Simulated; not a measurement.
# Neighbours in MgBr₂, shell by shell

MgBr₂, trigonal, space group P3̄m1 (No. 164), with a = 3.819 Å and c = 6.601 Å. Cell and atoms were relaxed with PBEsol.

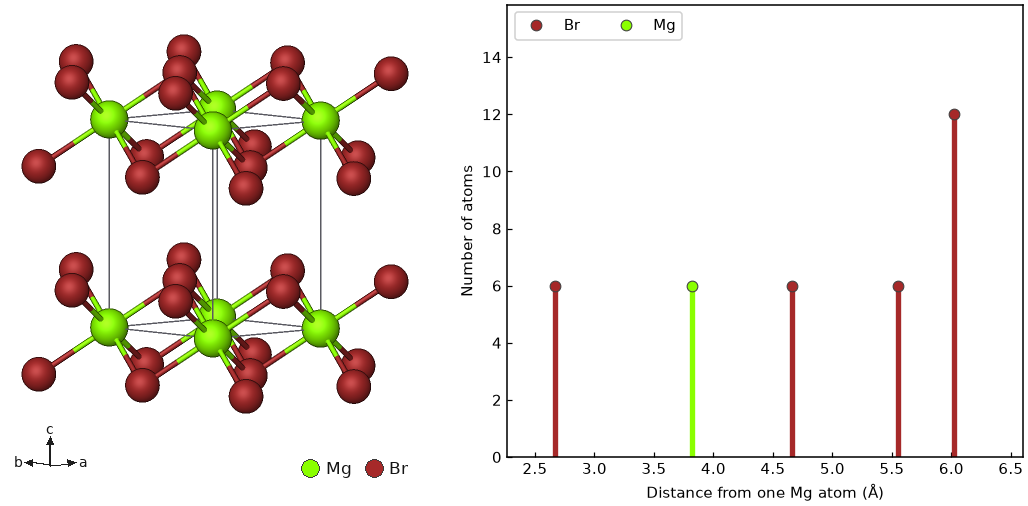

Counting outward from one Mg, the atoms come in shells: 6 Br at 2.67 Å, 6 Mg at 3.82 Å, 6 Br at 4.66 Å and 6 Br at 5.56 Å. A pair distribution function has its peaks at these distances, each broadened by the atoms' motion. The nearest other Mg atoms lie 3.82 Å away, 1.43 times as far as the first shell.

```
distance (Å)  element  atoms
       2.668       Br      6
       3.819       Mg      6
       4.659       Br      6
       5.555       Br      6
       6.024       Br     12
```

Measured cost: 7.2 s on 4 threads of Arm Neoverse N1, shared host (cell relaxation, PBEsol, MgBr2, 3 atoms, k-mesh 8×8×4, cutoff 420 eV).
